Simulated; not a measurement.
# Geometry relaxation, with input and output: Si$_{4}$F (part 1 of 3)

System: Si$_{4}$F (slab, 5 atoms in the cell).
Method: DFT PBE, scalar-relativistic, plane waves, PAW, PAW set soft_1, spin-polarised.

The structure derives from an entry of the Crystallography Open Database. The input holds or restrains some coordinates. Forces given for the steps count only the free coordinates. Figures and captions count atoms from 1; the log counts them from 0 in places.

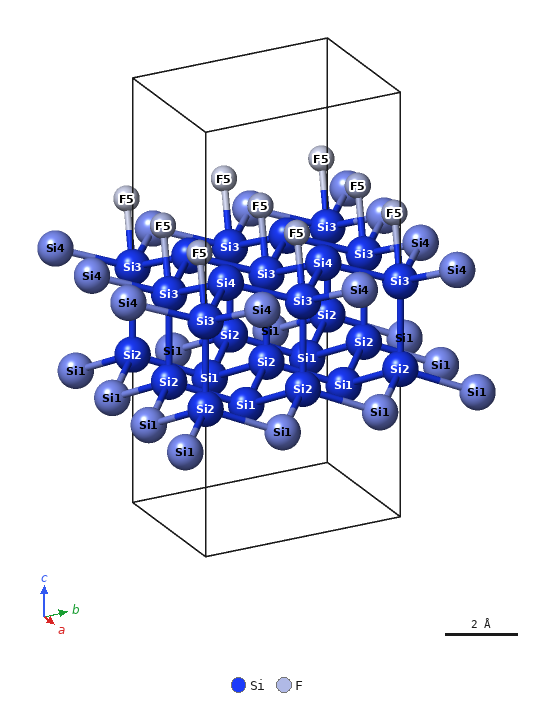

**Figure 1.** The input geometry (ball-and-stick view of the 2 × 2 repeat of the cell, with the vacuum cut short, seen slightly off an axis; neighbours outside the cell are drawn fainter; atoms are numbered from 1 in the order of the input). An atom can appear more than once, as a periodic image.

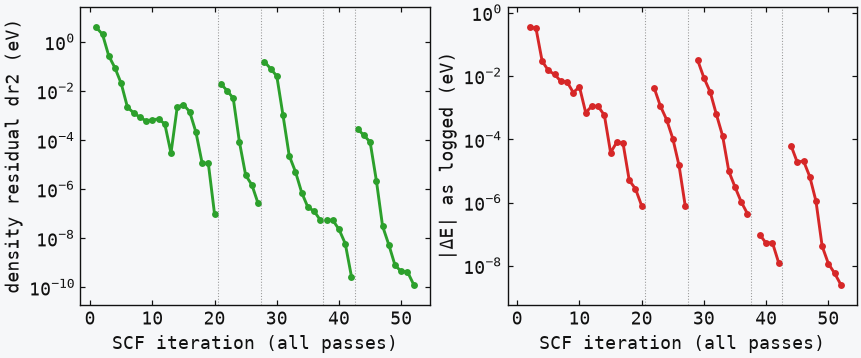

**Figure 2.** Convergence of the self-consistent field: density residual dr2 and size of the energy change against the SCF iteration. The dotted lines part the SCF passes of the relaxation: geometry steps, rejected trials and re-solves on a re-selected basis. The 5 passes take 5 to 20 iterations each, 52 in all.

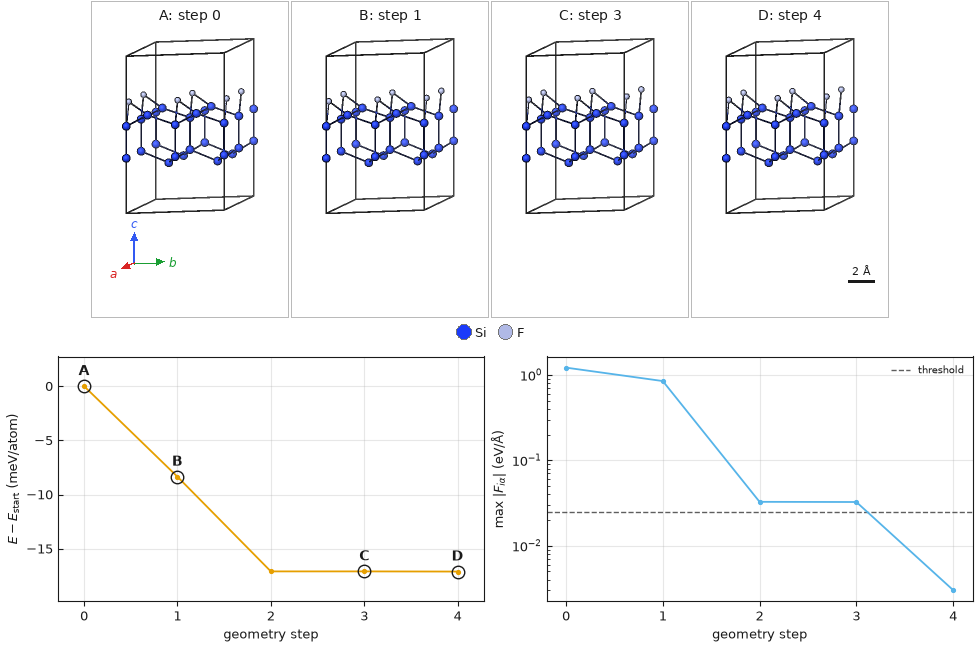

**Figure 3.** Frames of the restrained relaxation (ball-and-stick view of the 2 × 2 repeat of the cell, with the vacuum cut short, seen slightly off an axis) above the curves, on which the letters mark them (the first geometry is step 0 here and step 1 in the log).

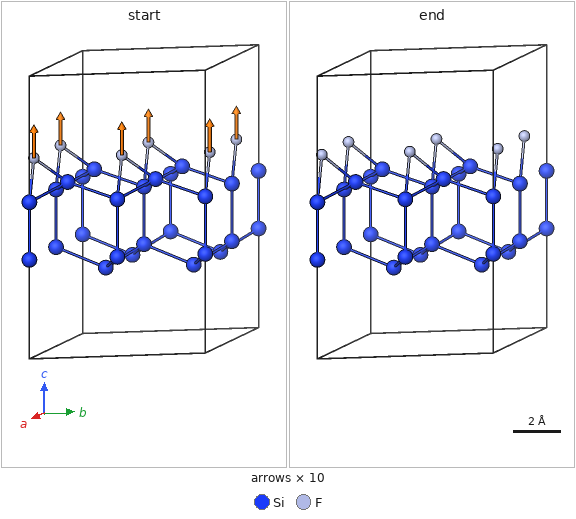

**Figure 4.** Before (left) and after (right) the restrained relaxation, at one scale (ball-and-stick view of the 2 × 2 repeat of the cell, with the vacuum cut short, seen slightly off an axis). The orange arrows give the displacements, magnified 10 times. Over 4 geometry steps the energy falls by 17.1 meV per atom. Largest force component: 1.2 eV/Å at the start, 0.003 eV/Å at the end. The largest move is that of F5, 0.15 Å. Si stays in place. The lattice vectors keep their values. Among the contacts that change: Si3–F5 1.935 → 2.075 Å, Si4–F5 2.070 → 2.157 Å. Among the angles that change: Si3–F5–Si4 70.9° → 66.6°, Si3–Si4–F5 51.8° → 55.0°. (Atoms are counted from 1 in the order of the input.)

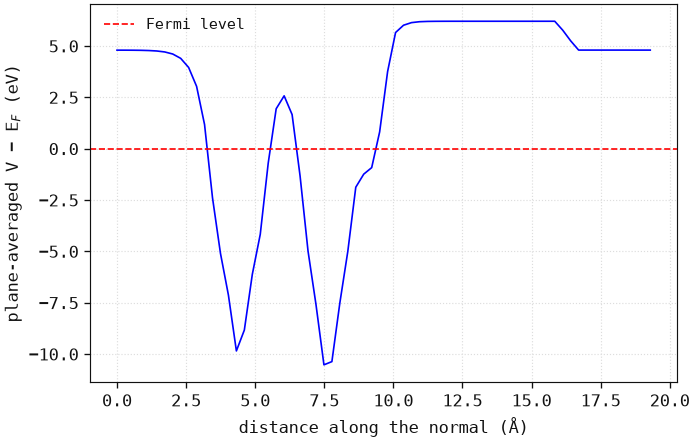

**Figure 5.** Plane average of the electrostatic potential energy of an electron across the cell, from the Fermi level. The vacuum level lies 6.21 eV above the Fermi level on the upper side and 4.80 eV on the lower.

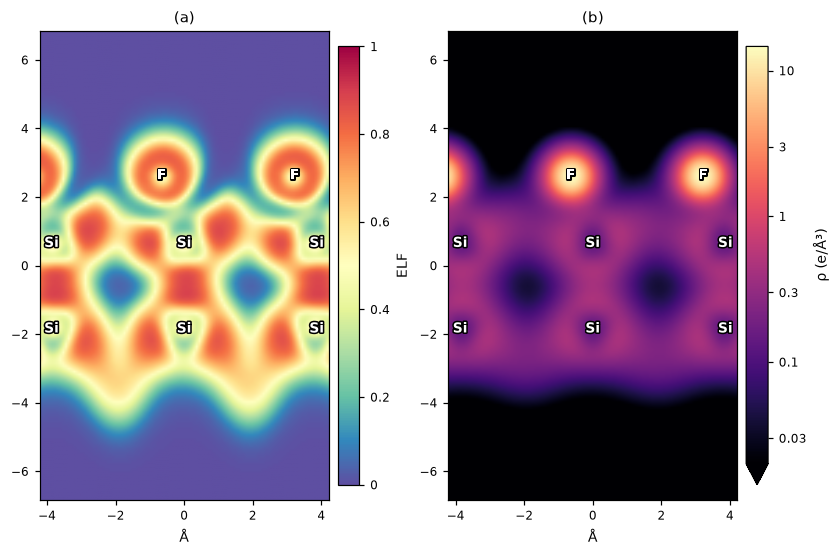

**Figure 6.** (a) electron localisation function; (b) valence electron density on the (010) plane of the calculation cell, a cut from vacuum to vacuum. Si–F (2.07 Å): ρ at the midpoint is about 0.42 e/Å³; the ELF peaks at about 0.80 between the atoms. Si–Si (2.50 Å): the density is about 0.42 e/Å³ at the midpoint, a local maximum along the line; the ELF peaks at about 0.90 between the atoms (a covalent bond). The density dies away to nearly zero in the vacuum. The fields are those of the smooth PAW valence density.

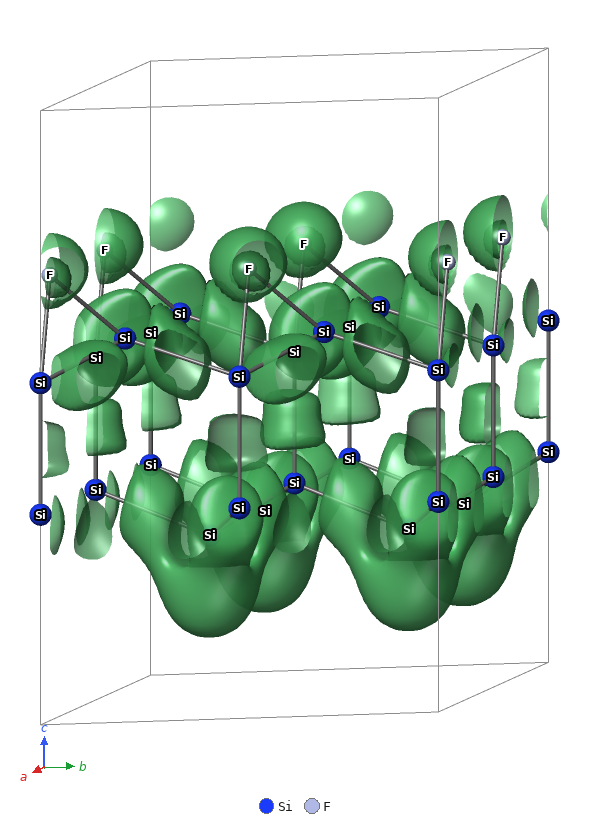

**Figure 7.** Isosurface of the electron localisation function at 0.75 (green), seen slightly off an axis. Only the valence region is drawn (cores and ρ < 0.01 e/Å³ removed). Sticks mark near contacts. Profiles from the grid: Si–F (2.07 Å): the ELF peaks at about 0.80 between the atoms. Si–Si (2.33 Å): the ELF peaks at about 0.95 between the atoms (a shared electron pair).

These pictures come from the run below.

### Input file
```yaml
crystal:
  lattice:
    - [3.8675355481, 0.0, 0.0]
    - [-1.9337677741, 3.3493840347, 0.0]
    - [0.0, 0.0, 19.4372968034]
  atoms:
    - { symbol: Si, position: [0.3333333333, 0.6666666667, 0.2057899326] }
    - { symbol: Si, position: [0.0, 0.0, 0.2464055283] }
    - { symbol: Si, position: [0.0, 0.0, 0.3748662348] }
    - { symbol: Si, position: [0.6666666667, 0.3333333333, 0.4083539436] }
    - { symbol: F, position: [0.8333333333, 1.0, 0.468725355], spin: 1.0 }
basis:
  ecutwfc: 420
kpoints:
  mp_grid: { grid: [9, 9, 1] }
hamiltonian:
  xc: pbe
  pseudopotentials: { kind: paw, paw: { folder: soft_1 } }
scf:
  occupations: { method: gaussian, width: 0.05 }
output:
  forces: true
  eigenvalues: true
  populations: true
  write_density: true
  write_potential: true
  elf: true
  volumetric_format: npy
magnetization:
  spin_polarized: true
relax:
  adjacent_minimum: "off"
  f_tol: 0.025
  max_steps: 16
  constraints: [{ sites: [0, 1, 2, 3] }, { sites: [4], fix: xy }]
efield:
  axis: 3
  dipole_correction: true
  ramp_width: 0.04
```

Run as:
```bash
dft run input.yaml --threads 1 --pin off --max-ram 3072MiB --backend cpu --events-out ev --progress --plain --runs-dir out
```

### Output
```
Engine: dft, aarch64-unknown-linux-gnu
Pseudopotentials: kind: paw
Pseudopotential: Si, paw, valence charge 4, recommended cutoff 420 eV (normal), [file]
Pseudopotential: F, paw, valence charge 7, recommended cutoff 420 eV (normal), [file]
Functional definition: PBE
  parameter kappa = 0.804
  parameter beta = 0.06672455060314922
  exchange = pbe_x(kappa = kappa, mu = beta*pi^2/3)
  correlation = pbe_c(beta = beta)
Crystal: 5 atoms, lattice volume = 251.788 Å³
Basis set: ecut = 420 eV, 4949 PW (Γ), exchange–correlation on 54×54×270 points (8 copies of the dense FFT grid, shifted against one another)
Bands: 17, of which v1, the nominal top of the filled ones, is band 12 counted from 1 (11 counted from 0)
Symmetry: 1 space group operations
k-points: 41 of 81 (time reversal used)
Non-local potential: Si, projectors of the file, l = 0: 2, l = 1: 2, l = 2: 1
Non-local potential: F, projectors of the file, l = 0: 2, l = 1: 2, l = 2: 1
PAW form: soft (Blöchl's): semilocal exchange-correlation on the pseudo side does not see the compensation charge
PAW one-centre angular grid: Si, 110 points (default); XC on 64 Gauss nodes
PAW one-centre angular grid: F, 110 points (default); XC on 64 Gauss nodes
Initial density: superposition of atomic densities (neutral atoms: chi_scale 0, normalization atom)
Starting moments: Σ|m| = 1 μB on 1 of 5 sites
Initial wavefunctions: pseudopotential atomic-orbital guess
Functional: x = pbe(κ = 0.804, μ = 0.2195149727645171), c = pbe(β = 0.06672455060314922)
```

The PBE relaxation behind this (5 atoms in its input) took 5.6 min of wall time on one thread of Arm Neoverse V1, with a peak memory of 0.64 GiB. The host was shared, so the time is rough. The program was a development build.
